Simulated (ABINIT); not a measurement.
# BaS (Fm-3m): G0W0 with ABINIT, start to end

Aim: the G0W0 gap of BaS (Fm-3m) on LDA, step by step.

Calculated with ABINIT 10.8.3; LDA and many-body steps on it, plane waves.

**1. The structure**

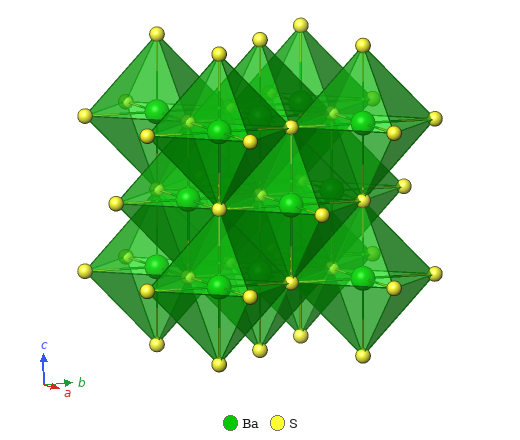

Start, viewed slightly off an axis; barium green, sulfur yellow. This picture shows the conventional cell, with its axes. Some periodic images of atoms are drawn too.

The cell and positions come from the Crystallography Open Database and are kept as given unless a step says otherwise. Spin-orbit coupling is left out unless a step names it.

**2. Ground state**

This step: ABINIT 10.8.3; DFT, LDA, plane waves, norm-conserving pseudopotentials.

The ground-state density comes first.

run.abi reads:

```
acell 3*1.0 Angstrom
rprim 
  0.000000000000 3.193750000000 3.193750000000
  3.193750000000 0.000000000000 3.193750000000
  3.193750000000 3.193750000000 0.000000000000
ntypat 2
znucl 56 16
natom 2
typat 1 2
xred 
  0.000000000000 0.000000000000 0.000000000000
  0.500000000000 0.500000000000 0.500000000000
pp_dirpath "pseudos"
pseudos "Ba.upf, S.upf"
ecut 21
ngkpt 6 6 6
nshiftk 1
shiftk 0 0 0
kptopt 1
chksymbreak 0
nband 13
occopt 1
tolvrs 1e-10
nstep 60
prtwf 0
optforces 0
optstress 0
indata_prefix "in"
outdata_prefix "out"
tmpdata_prefix "tmp"
```

Started as:

```bash
$ OMP_NUM_THREADS=1 mpirun -n 4 abinit run.abi > log
```

Numbers of over 12 decimals in the logs are rounded to 6 here.

The log of the run:

```text
.Version 10.8.3 of ABINIT. v10.8.2 released Aug 2026.

 Symmetries : space group Fm -3 m (#225); Bravais cF (face-center cubic)
================================================================================
 Values of the parameters that define the memory need of the present run
     intxc =       0    ionmov =       0      iscf =       7    lmnmax =       6
     lnmax =       6     mgfft =      36  mpssoang =       3    mqgrid =    3001
     natom =       2  nloc_mem =       1    nspden =       1   nspinor =       1
    nsppol =       1      nsym =      48    n1xccc =    2501    ntypat =       2
    occopt =       1   xclevel =       1
-    mband =          13        mffmem =           1         mkmem =           4
       mpw =        2030          nfft =       46656          nkpt =          16
================================================================================
  Rough estimation (10% accuracy) of disk space for files :
================================================================================

--------------------------------------------------------------------------------
------------- Echo of variables that govern the present computation ------------
--------------------------------------------------------------------------------
 -outvars: echo values of preprocessed input variables --------
            acell      1.8897261259E+00  1.8897261259E+00  1.8897261259E+00 Bohr

      chksymbreak           0
             ecut      2.10000000E+01 Hartree
-          fftalg         312

              ixc       -1012
              kpt      0.00000000E+00  0.00000000E+00  0.00000000E+00
                       1.66666667E-01  0.00000000E+00  0.00000000E+00
                       3.33333333E-01  0.00000000E+00  0.00000000E+00
                       5.00000000E-01  0.00000000E+00  0.00000000E+00
                       1.66666667E-01  1.66666667E-01  0.00000000E+00
                       3.33333333E-01  1.66666667E-01  0.00000000E+00
                       5.00000000E-01  1.66666667E-01  0.00000000E+00
                      -3.33333333E-01  1.66666667E-01  0.00000000E+00
                      -1.66666667E-01  1.66666667E-01  0.00000000E+00
   [... 5 further rows ...]
                      -3.33333333E-01  3.33333333E-01  1.66666667E-01
                      -3.33333333E-01  5.00000000E-01  1.66666667E-01
         kptrlatt        6    0    0      0    6    0      0    0    6
          kptrlen      5.12113274E+01
P           mkmem           4
            natom           2
            nband          13
            ngfft          36      36      36
             nkpt          16
            nstep          60
             nsym          48
           ntypat           2
              occ      2.000000  2.000000  2.000000  2.000000  2.000000  2.000000
                       2.000000  2.000000  0.000000  0.000000  0.000000  0.000000
                       0.000000
        optforces           0
        optstress           0
            prtwf           0
            rprim      0.0000000000E+00  3.1937500000E+00  3.1937500000E+00
[...]
spgroup         225

           tolvrs      1.00000000E-10

             xred      0.0000000000E+00  0.0000000000E+00  0.0000000000E+00
[...]
znucl       56.00000   16.00000

================================================================================

 chkinp: Checking input parameters for consistency.

================================================================================
== DATASET  1 ==================================================================
-   mpi_nproc: 4, omp_nthreads: 1 (-1 if OMP is not activated)

--- !DatasetInfo
iteration_state: {dtset: 1, }
dimensions: {natom: 2, nkpt: 16, mband: 13, nsppol: 1, nspinor: 1, nspden: 1, mpw: 2030, }
cutoff_energies: {ecut:  21.0, pawecutdg:  -1.0, }
electrons: {nelect:   1.60000000E+01, charge:   0.00000000E+00, occopt:   1.00000000E+00, tsmear:   1.00000000E-02, }

 Real(R)+Recip(G) space primitive vectors, cartesian coordinates (Bohr,Bohr^-1):
 R(1)=  0.0000000  6.0353128  6.0353128  G(1)= -0.0828457  0.0828457  0.0828457
 R(2)=  6.0353128  0.0000000  6.0353128  G(2)=  0.0828457 -0.0828457  0.0828457
 R(3)=  6.0353128  6.0353128  0.0000000  G(3)=  0.0828457  0.0828457 -0.0828457
 Unit cell volume ucvol=  4.3967255E+02 bohr^3
 Angles (23,13,12)=  6.00000000E+01  6.00000000E+01  6.00000000E+01 degrees

 getcut: wavevector=  0.0000  0.0000  0.0000  ngfft=  36  36  36
         ecut(hartree)=     21.000   => boxcut(ratio)=   2.04462

--- Pseudopotential description ------------------------------------------------
- Ba Generated using ONCVPSP code by D. R. Hamann
- 56.00000  10.00000  180309                  znucl, zion, pspdat
12 -1012 2 -1 1912                            pspcod,pspxc,lmax,lloc,mmax
     nproj     2     2     2
  pspatm : epsatm=   25.95172157
         --- l  ekb(1:nproj) -->
[...]
pspatm: atomic psp has been read  and splines computed

- S Generated using ONCVPSP code by D. R. Hamann
- 16.00000   6.00000  180309                  znucl, zion, pspdat
12 -1012 2 -1 1132                            pspcod,pspxc,lmax,lloc,mmax
     nproj     2     2     2
  pspatm : epsatm=    8.64647033
         --- l  ekb(1:nproj) -->
[...]
2   -2.858321   -0.603195
 pspatm: atomic psp has been read  and splines computed

   5.53571070E+02                                ecore*ucvol(ha*bohr**3)
--------------------------------------------------------------------------------

_setup2: Arith. and geom. avg. npw (full set) are    2024.069    2024.057

================================================================================

--- !BeginCycle
iteration_state: {dtset: 1, }
solver: {iscf: 7, nstep: 60, nline: 4, wfoptalg: 0, }
tolerances: {tolvrs: 1.00E-10, }

     iter   Etot(hartree)      deltaE(h)  residm     vres2
 ETOT  1  -39.345362869927    -3.935E+01 2.207E-02 1.157E+02
 ETOT  2  -39.377119259255    -3.176E-02 1.480E-02 2.382E+01
 ETOT  3  -39.384068487205    -6.949E-03 6.597E-04 1.955E-01
 ETOT  4  -39.384114201425    -4.571E-05 2.772E-04 1.442E-03
 ETOT  5  -39.384114348094    -1.467E-07 5.393E-05 1.471E-04
 ETOT  6  -39.384114378538    -3.044E-08 2.310E-05 3.246E-06
 ETOT  7  -39.384114378862    -3.244E-10 2.049E-05 1.253E-07
 ETOT  8  -39.384114378895    -3.298E-11 9.496E-06 1.165E-09
 ETOT  9  -39.384114378895     4.192E-13 8.454E-06 1.167E-11

 At SCF step    9       vres2   =  1.17E-11 < tolvrs=  1.00E-10 =>converged.

--- !ResultsGS
iteration_state: {dtset: 1, }
comment   : Summary of ground state results
lattice_vectors:
- [  0.0000000,   6.0353128,   6.0353128, ]
- [  6.0353128,   0.0000000,   6.0353128, ]
- [  6.0353128,   6.0353128,   0.0000000, ]
lattice_lengths: [   8.53522,    8.53522,    8.53522, ]
lattice_angles: [ 60.000,  60.000,  60.000, ] # degrees, (23, 13, 12)
lattice_volume:   4.3967255E+02
convergence: {deltae:  4.192E-13, res2:  1.167E-11, residm:  8.454E-06, diffor:  0.000E+00, }
etotal    :  -3.93841144E+01
entropy   :   0.00000000E+00
fermie    :   1.28490472E-01
cartesian_stress_tensor: null
pressure_GPa: null
xred      :
- [  0.0000E+00,   0.0000E+00,   0.0000E+00, Ba]
- [  5.0000E-01,   5.0000E-01,   5.0000E-01,  S]
cartesian_forces: null
force_length_stats: {min: null, max: null, mean: null, }

 Integrated electronic density in atomic spheres:
 ------------------------------------------------
 Atom  Sphere_radius  Integrated_density
    1        2.00000          5.25005712
    2        2.00000          3.88546442
================================================================================

 ----iterations are completed or convergence reached----

 Mean square residual over all n,k,spin=   79.903E-09; max=  84.544E-07
 reduced coordinates (array xred) for    2 atoms
       0.000000000000      0.000000000000      0.000000000000
       0.500000000000      0.500000000000      0.500000000000
 rms dE/dt=  0.0000E+00; max dE/dt=  0.0000E+00; dE/dt below (all hartree)
    1       0.000000000000      0.000000000000      0.000000000000
    2       0.000000000000      0.000000000000      0.000000000000

 cartesian coordinates (angstrom) at end:
    1      0.000000     0.000000     0.000000
    2      3.193750     3.193750     3.193750
 length scales=  1.889726125908  1.889726125908  1.889726125908 bohr
              =  1.000000000000  1.000000000000  1.000000000000 angstroms
 prteigrs : about to open file out_EIG
 Fermi (or HOMO) energy (hartree) =   0.12849   Average Vxc (hartree)=  -0.33729
 Eigenvalues (hartree) for nkpt=  16  k points:
 kpt#   1, nband= 13, wtk=  0.00463, kpt=  0.0000  0.0000  0.0000 (reduced coord)
  -0.83003   -0.27821   -0.27821   -0.27821   -0.25031    0.12849    0.12849    0.12849
   0.25058    0.26618    0.26618    0.26618    0.30232
 prteigrs : prtvol=0 or 1, do not print more k-points.

--- !EnergyTerms
iteration_state     : {dtset: 1, }
comment             : Components of total free energy in Hartree
kinetic             :  1.03748933747367E+01
hartree             :  4.57530464122956E+00
xc                  : -9.85663958915368E+00
Ewald energy        : -3.12456541786108E+01
psp_core            :  1.25905306829762E+00
local_psp           : -1.95224739187241E+01
non_local_psp       :  5.03140222332998E+00
total_energy        : -3.93841143788947E+01
total_energy_eV     : -1.07169634832000E+03
band_energy         : -3.26265714020710E+00

== END DATASET(S) ==============================================================
================================================================================

 -outvars: echo values of variables after computation  --------
           etotal     -3.9384114379E+01
            nband          13
             nkpt          16
          spgroup         225
 [... the other variables as echoed above ...]

 Calculation completed.
```

It took 8.4 s on 4 MPI ranks of Arm Neoverse N1, shared host; peak memory 0.27 GiB.

This step gave:

| Quantity | Value |
| --- | --- |
| total energy | -1071.6963 eV |
| gap | 1.948 eV |
| k of the valence top | 0, 0, 0 |
| k of the conduction bottom | 0.5, 0.5, 0 |
| least direct gap | 2.079 eV |

The gap is indirect, with the least direct gap 0.13 eV higher.

**3. Bands along the symmetry lines**

Levels along a band path, at the cheap level, show where the edges lie and whether the meshes to come will hold them.

run.abi reads:

```
acell 3*1.0 Angstrom
rprim 
  0.000000000000 3.193750000000 3.193750000000
  3.193750000000 0.000000000000 3.193750000000
  3.193750000000 3.193750000000 0.000000000000
ntypat 2
znucl 56 16
natom 2
typat 1 2
xred 
  0.000000000000 0.000000000000 0.000000000000
  0.500000000000 0.500000000000 0.500000000000
pp_dirpath "pseudos"
pseudos "Ba.upf, S.upf"
ecut 21
iscf -2
irdden 1
kptopt 0
nkpt 50
kpt 
  0.00000000 0.00000000 0.00000000
  0.06250000 0.00000000 0.06250000
  0.12500000 0.00000000 0.12500000
  0.18750000 0.00000000 0.18750000
  0.25000000 0.00000000 0.25000000
  0.31250000 0.00000000 0.31250000
  0.37500000 0.00000000 0.37500000
  0.43750000 0.00000000 0.43750000
  0.50000000 0.00000000 0.50000000
  0.51562500 0.03125000 0.51562500
  0.53125000 0.06250000 0.53125000
  0.54687500 0.09375000 0.54687500
  0.56250000 0.12500000 0.56250000
  0.57812500 0.15625000 0.57812500
  0.59375000 0.18750000 0.59375000
  0.60937500 0.21875000 0.60937500
  0.62500000 0.25000000 0.62500000
  0.37500000 0.37500000 0.75000000
  0.32812500 0.32812500 0.65625000
  0.28125000 0.28125000 0.56250000
  0.23437500 0.23437500 0.46875000
  0.18750000 0.18750000 0.37500000
  0.14062500 0.14062500 0.28125000
  0.09375000 0.09375000 0.18750000
  0.04687500 0.04687500 0.09375000
  0.00000000 0.00000000 0.00000000
  0.06250000 0.06250000 0.06250000
  0.12500000 0.12500000 0.12500000
  0.18750000 0.18750000 0.18750000
  0.25000000 0.25000000 0.25000000
  0.31250000 0.31250000 0.31250000
  0.37500000 0.37500000 0.37500000
  0.43750000 0.43750000 0.43750000
  0.50000000 0.50000000 0.50000000
  0.50000000 0.46875000 0.53125000
  0.50000000 0.43750000 0.56250000
  0.50000000 0.40625000 0.59375000
  0.50000000 0.37500000 0.62500000
  0.50000000 0.34375000 0.65625000
  0.50000000 0.31250000 0.68750000
  0.50000000 0.28125000 0.71875000
  0.50000000 0.25000000 0.75000000
  0.50000000 0.21875000 0.71875000
  0.50000000 0.18750000 0.68750000
  0.50000000 0.15625000 0.65625000
  0.50000000 0.12500000 0.62500000
  0.50000000 0.09375000 0.59375000
  0.50000000 0.06250000 0.56250000
  0.50000000 0.03125000 0.53125000
  0.50000000 0.00000000 0.50000000
istwfk *1
nband 15
nbdbuf 2
tolwfr 1e-08
nstep 40
prtwf 0
prtvol 0
indata_prefix "in"
outdata_prefix "out"
tmpdata_prefix "tmp"
```

The log of the run:

```text
.Version 10.8.3 of ABINIT. v10.8.2 released Aug 2026.

 Symmetries : space group Fm -3 m (#225); Bravais cF (face-center cubic)
[... echo of the input left out ...]
== DATASET  1 ==================================================================
-   mpi_nproc: 4, omp_nthreads: 1 (-1 if OMP is not activated)

--- !DatasetInfo
iteration_state: {dtset: 1, }
dimensions: {natom: 2, nkpt: 50, mband: 15, nsppol: 1, nspinor: 1, nspden: 1, mpw: 2085, }
cutoff_energies: {ecut:  21.0, pawecutdg:  -1.0, }
electrons: {nelect:   1.60000000E+01, charge:   0.00000000E+00, occopt:   1.00000000E+00, tsmear:   1.00000000E-02, }

 Real(R)+Recip(G) space primitive vectors, cartesian coordinates (Bohr,Bohr^-1):
 R(1)=  0.0000000  6.0353128  6.0353128  G(1)= -0.0828457  0.0828457  0.0828457
 R(2)=  6.0353128  0.0000000  6.0353128  G(2)=  0.0828457 -0.0828457  0.0828457
 R(3)=  6.0353128  6.0353128  0.0000000  G(3)=  0.0828457  0.0828457 -0.0828457
 Unit cell volume ucvol=  4.3967255E+02 bohr^3
 Angles (23,13,12)=  6.00000000E+01  6.00000000E+01  6.00000000E+01 degrees

 getcut: wavevector=  0.0000  0.0000  0.0000  ngfft=  36  36  36
         ecut(hartree)=     21.000   => boxcut(ratio)=   2.04462

--- Pseudopotential description ------------------------------------------------
- Ba Generated using ONCVPSP code by D. R. Hamann
- 56.00000  10.00000  180309                  znucl, zion, pspdat
12 -1012 2 -1 1912                            pspcod,pspxc,lmax,lloc,mmax
     nproj     2     2     2
  pspatm : epsatm=   25.95172157
         --- l  ekb(1:nproj) -->
             0    6.668455    0.685657
             1    5.046948    0.410312
             2    2.551809    0.419281
 pspatm: atomic psp has been read  and splines computed

- S Generated using ONCVPSP code by D. R. Hamann
- 16.00000   6.00000  180309                  znucl, zion, pspdat
12 -1012 2 -1 1132                            pspcod,pspxc,lmax,lloc,mmax
     nproj     2     2     2
  pspatm : epsatm=    8.64647033
         --- l  ekb(1:nproj) -->
[...]
pspatm: atomic psp has been read  and splines computed

--------------------------------------------------------------------------------

================================================================================
 prteigrs : about to open file out_EIG
 Non-SCF case, kpt    1 (  0.00000  0.00000  0.00000), residuals and eigenvalues=
  5.65E-09  3.69E-09  4.09E-09  9.39E-09  8.32E-09  6.55E-09  6.71E-09  3.17E-09
  6.74E-09  1.70E-09  2.85E-09  9.96E-09  3.21E-09  3.41E-09  1.42E-08
 -8.3003E-01 -2.7821E-01 -2.7821E-01 -2.7821E-01 -2.5031E-01  1.2849E-01
  1.2849E-01  1.2849E-01  2.5058E-01  2.6618E-01  2.6618E-01  2.6618E-01
[...]
Non-SCF case, kpt    2 (  0.06250  0.00000  0.06250), residuals and eigenvalues=
  4.86E-09  1.69E-09  3.09E-09  5.36E-09  5.49E-09  4.92E-09  1.09E-09  1.66E-09
[...]
5.28E-09  1.08E-09  2.38E-09  3.31E-09  1.23E-09  6.87E-10  8.53E-10  4.05E-09
  4.81E-09  2.94E-09  2.73E-09  5.15E-09  3.82E-09  3.93E-09  8.39E-09
[...]
Non-SCF case, kpt   49 (  0.50000  0.03125  0.53125), residuals and eigenvalues=
[...]
Non-SCF case, kpt   50 (  0.50000  0.00000  0.50000), residuals and eigenvalues=
[...]
-8.2788E-01 -2.9672E-01 -2.8551E-01 -2.8551E-01 -2.4669E-01  1.0942E-01
  1.2368E-01  1.2368E-01  2.0008E-01  3.4389E-01  3.4543E-01  4.0259E-01
[...]
--- !ResultsGS
iteration_state: {dtset: 1, }
comment   : Summary of ground state results
lattice_vectors:
- [  0.0000000,   6.0353128,   6.0353128, ]
- [  6.0353128,   0.0000000,   6.0353128, ]
- [  6.0353128,   6.0353128,   0.0000000, ]
lattice_lengths: [   8.53522,    8.53522,    8.53522, ]
lattice_angles: [ 60.000,  60.000,  60.000, ] # degrees, (23, 13, 12)
lattice_volume:   4.3967255E+02
convergence: {deltae:  0.000E+00, res2:  0.000E+00, residm:  9.991E-09, diffor:  0.000E+00, }
etotal    :  -3.93841144E+01
entropy   :   0.00000000E+00
fermie    :   1.28490472E-01
cartesian_stress_tensor: null
pressure_GPa: null
xred      :
- [  0.0000E+00,   0.0000E+00,   0.0000E+00, Ba]
- [  5.0000E-01,   5.0000E-01,   5.0000E-01,  S]
cartesian_forces: null
force_length_stats: {min: null, max: null, mean: null, }

 Integrated electronic density in atomic spheres:
 ------------------------------------------------
 Atom  Sphere_radius  Integrated_density
[...]
================================================================================

 ----iterations are completed or convergence reached----

 Mean square residual over all n,k,spin=   46.636E-10; max=  99.913E-10
 reduced coordinates (array xred) for    2 atoms
       0.000000000000      0.000000000000      0.000000000000
       0.500000000000      0.500000000000      0.500000000000

 cartesian coordinates (angstrom) at end:
    1      0.000000     0.000000     0.000000
    2      3.193750     3.193750     3.193750
 length scales=  1.889726125908  1.889726125908  1.889726125908 bohr
              =  1.000000000000  1.000000000000  1.000000000000 angstroms
 prteigrs : about to open file out_EIG
 Eigenvalues (hartree) for nkpt=  50  k points:
 kpt#   1, nband= 15, wtk=  1.00000, kpt=  0.0000  0.0000  0.0000 (reduced coord)
[...]
kpt#   2, nband= 15, wtk=  1.00000, kpt=  0.0625  0.0000  0.0625 (reduced coord)
[...]
kpt#   3, nband= 15, wtk=  1.00000, kpt=  0.1250  0.0000  0.1250 (reduced coord)
[...]
kpt#  49, nband= 15, wtk=  1.00000, kpt=  0.5000  0.0313  0.5313 (reduced coord)
  -0.82788   -0.29662   -0.28620   -0.28562   -0.24573    0.10938    0.12203    0.12311
   0.20178    0.34475    0.34797    0.39631    0.40262    0.40363    0.43675
 kpt#  50, nband= 15, wtk=  1.00000, kpt=  0.5000  0.0000  0.5000 (reduced coord)
  -0.82788   -0.29672   -0.28551   -0.28551   -0.24669    0.10942    0.12368    0.12368
   0.20008    0.34389    0.34543    0.40259    0.40259    0.40410    0.43176

== END DATASET(S) ==============================================================
================================================================================

 -outvars: echo values of variables after computation  --------
            nband          15
             nkpt          50
          spgroup         225
 [... the other variables as echoed above ...]

 Calculation completed.
```

Wall time 13 s (4 MPI ranks); peak memory 0.26 GiB.

This step gave:

| Property | Result |
| --- | --- |
| gap | 1.948 eV |
| k of the valence top | 0, 0, 0 |
| k of the conduction bottom | 0.5, 0, 0.5 |
| least direct gap | 2.079 eV |

The gap is 1.948 eV, as in the run before at this level.

Electronic bands along the path, in eV, zero at the top of the highest filled band; v1 is the highest filled band, c1 the lowest empty one:

| point | v4 | v3 | v2 | v1 | c1 | c2 | c3 | c4 |
| --- | --- | --- | --- | --- | --- | --- | --- | --- |
| Γ | -10.31 | 0.00 | 0.00 | 0.00 | 3.32 | 3.75 | 3.75 | 3.75 |
| X | -10.21 | -0.52 | -0.13 | -0.13 | 1.95 | 5.86 | 5.90 | 7.46 |
| U | -9.70 | -0.97 | -0.60 | -0.54 | 3.14 | 5.82 | 6.52 | 6.67 |
| jump to K | -9.70 | -0.97 | -0.60 | -0.54 | 3.14 | 5.82 | 6.52 | 6.67 |
| Γ | -10.31 | 0.00 | 0.00 | 0.00 | 3.32 | 3.75 | 3.75 | 3.75 |
| L | -9.05 | -1.99 | -1.08 | -1.08 | 5.43 | 5.45 | 6.23 | 6.23 |
| W | -9.66 | -1.13 | -0.49 | -0.49 | 4.14 | 4.14 | 6.22 | 6.76 |
| X | -10.21 | -0.52 | -0.13 | -0.13 | 1.95 | 5.86 | 5.90 | 7.46 |

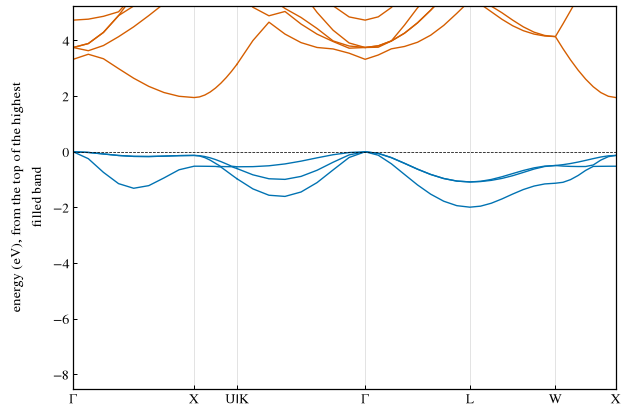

Electronic bands along the path; lines of filled and empty bands in two colours.

[end of part 1 of 2]

[Paths, hosts, dates, memory and timing lines, banners, echoed tables and standing remarks are left out of the program output.]

[Logs are printed without paths, hosts, clocks, repeated set-up lines and the standing remarks that a program may print on its own settings, such as how far it seeks lower states.]

[Runs of the session that timed out or met a known fault of the program may be left out.]

[Hosts, paths, dates, database ids (printed as entryN), source tags and the programs' standing remarks are cut or masked in the printed files.]

[G0W0 gaps are taken among the corrected bands and points alone; a level outside them can change the order at an edge.]

[Where the unnamed code stands beside ABINIT at settings called matched, ABINIT's density can come from a denser mesh and the files from another edition; pairs whose starting gaps differed by over 0.03 eV were left out, so agreement reads better than it is.]
